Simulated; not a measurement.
**SiPO (doublet): one geometry, many settings**

What do other methods and options give for SiPO (doublet) at this geometry, and how long do they take?

Method: the settings change from run to run; program: unnamed code, Gaussian basis.

35 further runs of the same task are left out: 11 for a known fault of the program, 11 that didn't finish, 13 set aside as unsound or not needed. Runs told in other sessions of the task aren't counted.

## (1) The geometry

The geometry is a PBE0/def2-TZVP stationary point (not a proven minimum) of the parent state, kept for this charge and spin.

3 atoms, charge 0, spin multiplicity 2.

Atoms are counted from 1 here; the program's logs count them from 0.

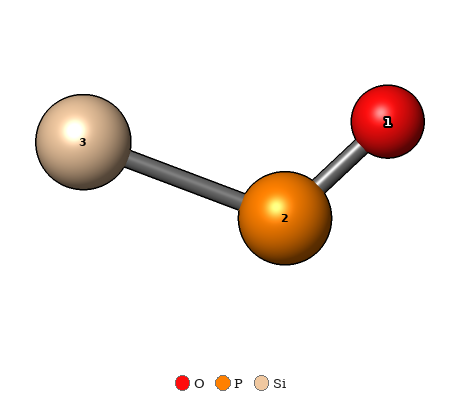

The geometry (oxygen red, phosphorus orange, silicon light orange); atoms are numbered from 1 in the order of the file.

## (2) MP2 on ROHF/def2-SVP

Contents of in.yaml:

```yaml
crystal:
  periodic: [false, false, false]
  atoms:
    - {symbol: O, position_ang: [0.000000, -0.621986, 1.603231]}
    - {symbol: P, position_ang: [0.000000, 0.473546, 0.601473]}
    - {symbol: Si, position_ang: [0.000000, -0.167920, -1.576637]}
basis:
  gaussian: {orbitals: def2-SVP}
magnetization: {spin_polarized: false, initial_magnetization: 1}
correlation: {method: mp2, electrons: valence}
```

Launch:

```
$ dft run in.yaml --threads 1 --pin off --events-out ev --progress --plain --max-ram 2393MiB
```

The program printed:

```text
Functional definition: HF
  name "HF"
  cite "Fock, Z. Phys. 61, 126 (1930) doi:10.1007/BF01340294"
  parent pbe
  exchange = exact_x
  correlation = 0
452 factors; integrals over basis functions are off by at most 1.0e-3 eV
mean field evaluation 1: about -19156.4443 eV, gradient 4.0e1 eV
mean field evaluation 2: about -19156.4620 eV, gradient 4.0e1 eV
mean field evaluation 4: about -19160.8828 eV, gradient 3.8e0 eV
mean field evaluation 8: about -19161.1062 eV, gradient 9.4e-1 eV
mean field evaluation 16: about -19161.1484 eV, gradient 1.8e-5 eV
mean field evaluation 32: about -19160.5381 eV, gradient 1.4e-1 eV
mean field evaluation 64: about -19160.6624 eV, gradient 4.0e-1 eV
mean field evaluation 96: about -19161.1467 eV, gradient 2.4e-1 eV
mean field evaluation 128: about -19157.9355 eV, gradient 6.0e0 eV
mean field evaluation 160: about -19160.5383 eV, gradient 6.7e-2 eV
mean field -19161.14837318 eV, -704.1592148216 hartree, gradient 1.9e-6 eV, S^2 0.750000; 14 other end points of the search recorded, 0 dependent functions left out
mean field evaluation 192: about -19161.4965 eV, gradient 1.5e-1 eV
unrestricted determinant -19161.51445257 eV, -704.1726679908 hartree, S^2 1.6104
11 core orbitals not correlated: weight in the atoms' cores, before any rotation towards them, 1.000 or more for the frozen orbitals, at most 0.000 for the correlated occupied ones
reference -19161.14837318 eV, -704.1592148216 hartree; 8, 7 occupied and 31, 32 virtual orbitals, 452 factors
second order -9.61001676 eV of doubles, -0.05157533 eV of singles
Total energy: -19170.80996528 eV, -704.5142717823 hartree
```

Wall time 4.3 s (1 thread of Arm Neoverse V1, shared host).

## (3) CCSD/cc-pVDZ

Edit in.yaml of step 2 so:

```diff
@@ -7,4 +7,5 @@
 basis:
-  gaussian: {orbitals: def2-SVP}
+  gaussian: {orbitals: cc-pVDZ}
 magnetization: {spin_polarized: false, initial_magnetization: 1}
-correlation: {method: mp2, electrons: valence}
+hamiltonian: {xc: {name: PBE0}}
+correlation: {method: ccsd, electrons: valence}
```

The command is unchanged.

The program printed, shortened:

```text
Functional definition: PBE0
  name "PBE0"
  cite "Adamo & Barone, J. Chem. Phys. 110, 6158 (1999) doi:10.1063/1.478522"
  cite "Perdew, Burke & Ernzerhof, Phys. Rev. Lett. 77, 3865 (1996) doi:10.1103/PhysRevLett.77.3865"
  parent pbe
[...]
505 factors; integrals over basis functions are off by at most 8.7e-4 eV
[...]
mean field -19201.12048781 eV, -705.6281629399 hartree, gradient 9.2e-7 eV, S^2 0.750000; 6 other end points of the search recorded, 0 dependent functions left out
[...]
unrestricted determinant -19168.59763409 eV, -704.4329701107 hartree, S^2 1.7242
11 core orbitals not correlated: weight in the atoms' cores, before any rotation towards them, 1.000 or more for the frozen orbitals, at most 0.000 for the correlated occupied ones
reference -19167.80511385 eV, -704.4038455292 hartree; 8, 7 occupied and 31, 32 virtual orbitals, 505 factors
second order -10.55430491 eV of doubles, -0.41432273 eV of singles
cycle   1  -10.20313338 eV  change    7.5e-1 eV  update   1.7e-1
[...]
cycle  21  -10.94153036 eV  change   -8.8e-6 eV  update   1.2e-5
Total energy: -19178.74664422 eV, -704.8059393536 hartree
```

Wall time 10 s (1 thread of Arm Neoverse V1, shared host).

From the report: correlation -10.9415 eV; T1 0.038; largest double amplitude 0.07. The orbitals are Kohn-Sham ones, so correlation energy and T1 don't compare with those on Hartree-Fock orbitals.

## (4) CASSCF(5,6)/cc-pVDZ

Edit in.yaml of step 3 so:

```diff
@@ -9,3 +9,2 @@
 magnetization: {spin_polarized: false, initial_magnetization: 1}
-hamiltonian: {xc: {name: PBE0}}
-correlation: {method: ccsd, electrons: valence}
+correlation: {active_space: {window: {electrons: 5, orbitals: 6}}}
```

Launched as before.

The program printed, shortened:

```text
Functional definition: HF
  name "HF"
  cite "Fock, Z. Phys. 61, 126 (1930) doi:10.1007/BF01340294"
  parent pbe
[...]
505 factors; integrals over basis functions are off by at most 8.7e-4 eV
[...]
mean field -19168.39971707 eV, -704.4256967944 hartree, gradient 3.9e-6 eV, S^2 0.750000; 15 other end points of the search recorded, 0 dependent functions left out
reference -19168.39971707 eV, -704.4256967944 hartree; 19, 18 occupied and 31, 32 virtual orbitals, 505 factors
state -19170.36905312 eV, -704.4980685593 hartree
Total energy: -19170.36905312 eV, -704.4980685593 hartree
```

Wall time 13 s (1 thread of Arm Neoverse V1, shared host).

From the report: 300 determinants; active occupations 1.97, 1.94, 1.00, 0.06, 0.03, 0.00.

## (5) CASCI(3,2)/STO-3G

Edit in.yaml of step 4 so:

```diff
@@ -7,4 +7,6 @@
 basis:
-  gaussian: {orbitals: cc-pVDZ}
+  gaussian: {orbitals: STO-3G}
 magnetization: {spin_polarized: false, initial_magnetization: 1}
-correlation: {active_space: {window: {electrons: 5, orbitals: 6}}}
+correlation: {active_space: {window: {electrons: 3, orbitals: 2}, fixed_orbitals: true}}
+scf: {lower_state_search: light}
+output: {forces: true}
```

Same command.

The program printed, shortened:

```text
Functional definition: HF
  name "HF"
  cite "Fock, Z. Phys. 61, 126 (1930) doi:10.1007/BF01340294"
  parent pbe
[...]
261 factors; integrals over basis functions are off by at most 1.2e-5 eV
[...]
mean field -18944.11822344 eV, -696.1835039268 hartree, gradient 1.5e-6 eV, S^2 0.750000; 14 other end points of the search recorded, 0 dependent functions left out
reference -18944.11822344 eV, -696.1835039268 hartree; 19, 18 occupied and 4, 5 virtual orbitals, 261 factors
state -18944.11822344 eV, -696.1835039268 hartree
[...]
Total energy: -18944.11822344 eV, -696.1835039268 hartree
Atom 0 at     0.000000    -0.621986     1.603231 Å, force    -0.000000    -2.870660     1.529130 eV/Å
Atom 1 at     0.000000     0.473546     0.601473 Å, force     0.000000     3.217770    -2.221988 eV/Å
Atom 2 at     0.000000    -0.167920    -1.576637 Å, force     0.000000    -0.347111     0.692858 eV/Å
Dipole moment:     0.000000     0.109875    -0.442884 e Å
```

Wall time 0.9 s (1 thread of Arm Neoverse V1, shared host).

From the report: 1 determinant; active occupations 2.00, 1.00. With so small a space the active step adds no correlation: the energy is the mean field's.

## (6) MP2 on ROHF/cc-pVDZ

Contents of in.yaml:

```yaml
crystal:
  periodic: [false, false, false]
  atoms:
    - {symbol: O, position_ang: [0.000000, -0.621986, 1.603231]}
    - {symbol: P, position_ang: [0.000000, 0.473546, 0.601473]}
    - {symbol: Si, position_ang: [0.000000, -0.167920, -1.576637]}
basis:
  gaussian: {orbitals: cc-pVDZ}
magnetization: {spin_polarized: false, initial_magnetization: 1}
correlation: {method: mp2, electrons: outside_noble_gas}
scf: {lower_state_search: light}
```

Launched as before.

The program printed, shortened:

```text
Functional definition: HF
  name "HF"
  cite "Fock, Z. Phys. 61, 126 (1930) doi:10.1007/BF01340294"
  parent pbe
[...]
505 factors; integrals over basis functions are off by at most 8.7e-4 eV
[...]
mean field -19168.39971707 eV, -704.4256967944 hartree, gradient 3.3e-6 eV, S^2 0.750000; 15 other end points of the search recorded, 0 dependent functions left out
[...]
unrestricted determinant -19168.59763409 eV, -704.4329701107 hartree, S^2 1.7242
11 core orbitals not correlated: weight in the atoms' cores, before any rotation towards them, 1.000 or more for the frozen orbitals, at most 0.000 for the correlated occupied ones
reference -19168.39971707 eV, -704.4256967944 hartree; 8, 7 occupied and 31, 32 virtual orbitals, 505 factors
second order -9.68293042 eV of doubles, -0.05443192 eV of singles
Total energy: -19178.13707941 eV, -704.7835382602 hartree
```

Wall time 4.7 s (1 thread of Arm Neoverse V1, shared host).

## (7) MRCISD+Q(3,2)/STO-3G

Edit in.yaml of step 6 so:

```diff
@@ -7,5 +7,5 @@
 basis:
-  gaussian: {orbitals: cc-pVDZ}
+  gaussian: {orbitals: STO-3G}
 magnetization: {spin_polarized: false, initial_magnetization: 1}
-correlation: {method: mp2, electrons: outside_noble_gas}
+correlation: {method: fic_mrcisd_q, electrons: outside_noble_gas, active_space: {window: {electrons: 3, orbitals: 2}, states: [{multiplicity: 2, weights: [1, 1]}]}}
 scf: {lower_state_search: light}
```

Launched as before.

The program printed, shortened:

```text
Functional definition: HF
  name "HF"
  cite "Fock, Z. Phys. 61, 126 (1930) doi:10.1007/BF01340294"
  parent pbe
[...]
397 factors; integrals over basis functions are off by at most 3.4e-8 eV
[...]
mean field -18944.11835629 eV, -696.1835088092 hartree, gradient 1.7e-6 eV, S^2 0.750000; 13 other end points of the search recorded, 0 dependent functions left out
reference -18944.11835629 eV, -696.1835088092 hartree; 19, 18 occupied and 4, 5 virtual orbitals, 397 factors
state -18943.04013976 eV, -696.1438850825 hartree
state -18943.03410496 eV, -696.1436633077 hartree
contracted CI cycle   1: correlation 0.00000000 eV, 0.0000000000 hartree, residual 1.14e1 eV
contracted CI cycle   2: correlation -3.72141170 eV, -0.1367593575 hartree, residual 3.36e0 eV
contracted CI cycle   3: correlation -4.23749166 eV, -0.1557249461 hartree, residual 1.84e0 eV
[...]
contracted CI cycle   7: correlation -4.26775364 eV, -0.1568370536 hartree, residual 7.76e-2 eV
contracted CI cycle   8: correlation -4.26796969 eV, -0.1568449933 hartree, residual 3.75e-2 eV
contracted CI cycle   9: correlation -4.26802564 eV, -0.1568470494 hartree, residual 2.00e-2 eV
contracted CI cycle  10: correlation -4.26804088 eV, -0.1568476095 hartree, residual 1.03e-2 eV
contracted CI cycle  11: correlation -4.26804513 eV, -0.1568477656 hartree, residual 5.14e-3 eV
contracted CI cycle  12: correlation -4.26804618 eV, -0.1568478041 hartree, residual 2.28e-3 eV
contracted CI cycle  13: correlation -4.26804638 eV, -0.1568478115 hartree, residual 1.12e-3 eV
contracted CI cycle  14: correlation -4.26804643 eV, -0.1568478132 hartree, residual 5.70e-4 eV
contracted CI cycle  15: correlation -4.26804644 eV, -0.1568478137 hartree, residual 3.19e-4 eV
state -18943.03410496 eV, -696.1436633077 hartree; corrected -18948.33930540 eV, -696.3386258279 hartree
Total energy: -18948.82495668 eV, -696.3564731830 hartree
```

Run time: 1.6 s. Hardware: 1 thread of Arm Neoverse V1, shared host.

From the report: 1 determinant; active occupations (of the averaged states) 1.50, 1.50.

## (8) CASSCF(3,4)/6-31G

Contents of in.yaml:

```yaml
crystal:
  periodic: [false, false, false]
  atoms:
    - {symbol: O, position_ang: [0.000000, -0.621986, 1.603231]}
    - {symbol: P, position_ang: [0.000000, 0.473546, 0.601473]}
    - {symbol: Si, position_ang: [0.000000, -0.167920, -1.576637]}
basis:
  gaussian: {orbitals: 6-31G}
magnetization: {spin_polarized: false, initial_magnetization: 1}
hamiltonian: {pseudopotentials: {relativity: scalar}}
correlation: {active_space: {window: {electrons: 3, orbitals: 4}}}
output: {forces: true}
```

Same command.

The program printed, shortened:

```text
Functional definition: HF
  name "HF"
  cite "Fock, Z. Phys. 61, 126 (1930) doi:10.1007/BF01340294"
  parent pbe
[...]
361 factors; integrals over basis functions are off by at most 1.1e-4 eV
[...]
mean field -19200.24691198 eV, -705.5960596205 hartree, gradient 3.4e-6 eV, S^2 0.750000; 13 other end points of the search recorded, 0 dependent functions left out
reference -19200.24691198 eV, -705.5960596205 hartree; 19, 18 occupied and 16, 17 virtual orbitals, 361 factors
state -19201.37153977 eV, -705.6373889294 hartree
[...]
Total energy: -19201.37153977 eV, -705.6373889294 hartree
Relativity: scalar
Atom 0 at     0.000000    -0.621986     1.603231 Å, force    -0.000000    -5.926439     5.115290 eV/Å
Atom 1 at     0.000000     0.473546     0.601473 Å, force     0.000000     6.419234    -3.960952 eV/Å
Atom 2 at     0.000000    -0.167920    -1.576637 Å, force    -0.000000    -0.492795    -1.154338 eV/Å
Dipole moment:    -0.000000     0.097486    -0.460924 e Å
```

Wall time 4.1 s (1 thread of Arm Neoverse V1, shared host).

From the report: 24 determinants; active occupations 1.88, 1.01, 0.12, 0.00.

## (9) CCSD(T) on ROHF/6-31G

Edit in.yaml of step 8 so:

```diff
@@ -9,4 +9,4 @@
 magnetization: {spin_polarized: false, initial_magnetization: 1}
-hamiltonian: {pseudopotentials: {relativity: scalar}}
-correlation: {active_space: {window: {electrons: 3, orbitals: 4}}}
+correlation: {method: ccsd_t, electrons: valence, diis_vectors: 4}
+accuracy: high
 output: {forces: true}
```

Same command.

The program printed, shortened:

```text
Functional definition: HF
  name "HF"
  cite "Fock, Z. Phys. 61, 126 (1930) doi:10.1007/BF01340294"
  parent pbe
[...]
709 factors; integrals over basis functions are off by at most 3.3e-9 eV
[...]
mean field -19164.14065742 eV, -704.2691792392 hartree, gradient 3.5e-8 eV, S^2 0.750000; 17 other end points of the search recorded, 0 dependent functions left out
[...]
determinant -19164.14065742 eV, -704.2691792392 hartree, with singles and doubles -19170.65335053 eV, -704.5085162965 hartree
determinant -19163.69580375 eV, -704.2528311682 hartree, with singles and doubles -19170.63355613 eV, -704.5077888656 hartree
determinant -19163.68493967 eV, -704.2524319205 hartree, with singles and doubles -19170.06809012 eV, -704.4870083731 hartree
determinant -19161.63813743 eV, -704.1772133258 hartree, with singles and doubles -19168.47470799 eV, -704.4284526599 hartree
[...]
unrestricted determinant -19164.58339180 eV, -704.2854494275 hartree, S^2 1.5294
11 core orbitals not correlated: weight in the atoms' cores, before any rotation towards them, 1.000 or more for the frozen orbitals, at most 0.000 for the correlated occupied ones
reference -19164.14065742 eV, -704.2691792392 hartree; 8, 7 occupied and 16, 17 virtual orbitals, 709 factors
second order -6.17610982 eV of doubles, -0.01827950 eV of singles
cycle   1  -6.54779618 eV  change   -3.2e-6 eV  update   4.7e-6
[...]
cycle  41  -6.54780656 eV  change   9.4e-10 eV  update  6.1e-10
perturbative correction -0.26590705 eV, -0.0097719038 hartree
[...]
Total energy: -19170.95437103 eV, -704.5195785959 hartree
Atom 0 at     0.000000    -0.621986     1.603231 Å, force     0.000000    -6.028171     6.352823 eV/Å
Atom 1 at     0.000000     0.473546     0.601473 Å, force    -0.000000     5.994156    -5.032620 eV/Å
Atom 2 at     0.000000    -0.167920    -1.576637 Å, force     0.000000     0.034014    -1.320203 eV/Å
Dipole moment:     0.000000     0.135028    -0.398091 e Å
```

It took 21 s on 1 thread of Arm Neoverse V1, shared host.

From the report: correlation -6.8137 eV; T1 0.070; largest double amplitude 0.09.

## (10) NEVPT2(11,7)/6-31G

Edit in.yaml of step 9 so:

```diff
@@ -9,4 +9,3 @@
 magnetization: {spin_polarized: false, initial_magnetization: 1}
-correlation: {method: ccsd_t, electrons: valence, diis_vectors: 4}
-accuracy: high
-output: {forces: true}
+correlation: {method: sc_nevpt2, electrons: outside_noble_gas, active_space: {window: {electrons: 11, orbitals: 7}, states: [{multiplicity: 2, weights: [1, 0.5, 1, 1]}, {multiplicity: 4, weights: [1]}], root: 3}}
+scf: {lower_state_search: light}
```

Launched as before.

The program printed, shortened:

```text
Functional definition: HF
  name "HF"
  cite "Fock, Z. Phys. 61, 126 (1930) doi:10.1007/BF01340294"
  parent pbe
[...]
676 factors; integrals over basis functions are off by at most 4.0e-8 eV
[...]
mean field -19164.14065737 eV, -704.2691792371 hartree, gradient 1.8e-6 eV, S^2 0.750000; 13 other end points of the search recorded, 0 dependent functions left out
reference -19164.14065737 eV, -704.2691792371 hartree; 19, 18 occupied and 16, 17 virtual orbitals, 676 factors
state -19164.58385991 eV, -704.2854666303 hartree
state -19164.49866116 eV, -704.2823356339 hartree
state -19164.28865910 eV, -704.2746182006 hartree
state -19163.75368617 eV, -704.2549583080 hartree
state -19164.58385991 eV, -704.2854666303 hartree; corrected -19169.45865690 eV, -704.4646121152 hartree
state -19164.49866116 eV, -704.2823356339 hartree; corrected -19169.22250628 eV, -704.4559337401 hartree
state -19164.28865910 eV, -704.2746182006 hartree; corrected -19169.07097461 eV, -704.4503650540 hartree
state -19163.75368617 eV, -704.2549583080 hartree; corrected -19168.70620680 eV, -704.4369600844 hartree
state -19164.83705253 eV, -704.2947712872 hartree
state -19164.83705253 eV, -704.2947712872 hartree; corrected -19169.72462843 eV, -704.4743863886 hartree
Total energy: -19168.70620680 eV, -704.4369600844 hartree
```

It took 6 s on 1 thread of Arm Neoverse V1, shared host.

From the report: 147 determinants; active occupations (of the averaged states) 2.00, 1.99, 1.94, 1.92, 1.18, 1.12, 0.85.

## (11) The runs in one table

| level | correlated | functions | energy (eV) | time |
| --- | --- | --- | --- | --- |
| MP2 on ROHF/def2-SVP | valence | 50 | -19170.8100 | 4.3 s |
| CCSD/cc-pVDZ (on PBE0 orbitals) | valence | 50 | -19178.7466 | 10 s |
| CASSCF(5,6)/cc-pVDZ |  | 50 | -19170.3691 | 13 s |
| CASCI(3,2)/STO-3G |  | 23 | -18944.1182 | 0.9 s |
| MP2 on ROHF/cc-pVDZ | outside noble gas | 50 | -19178.1371 | 4.7 s |
| MRCISD+Q(3,2)/STO-3G (mean of several states) | outside noble gas | 23 | -18948.8250 | 1.6 s |
| CASSCF(3,4)/6-31G (relativity set) |  | 35 | -19201.3715 | 4.1 s |
| CCSD(T) on ROHF/6-31G | valence | 35 | -19170.9544 | 21 s |
| NEVPT2(11,7)/6-31G (excited root 3 of an average) | outside noble gas | 35 | -19168.7062 | 6 s |

## (12) What came out

| quantity | value |
| --- | --- |
| runs | 9 |
| quickest | CASCI(3,2)/STO-3G, 0.9 s |
| slowest | CCSD(T) on ROHF/6-31G, 21 s |

What this shows: Total energies in different bases, with other cores or another treatment of relativity can't be set against each other. CCSD(T) on ROHF/6-31G took 23 times as long as CASCI(3,2)/STO-3G; the jobs differ in more than the method.
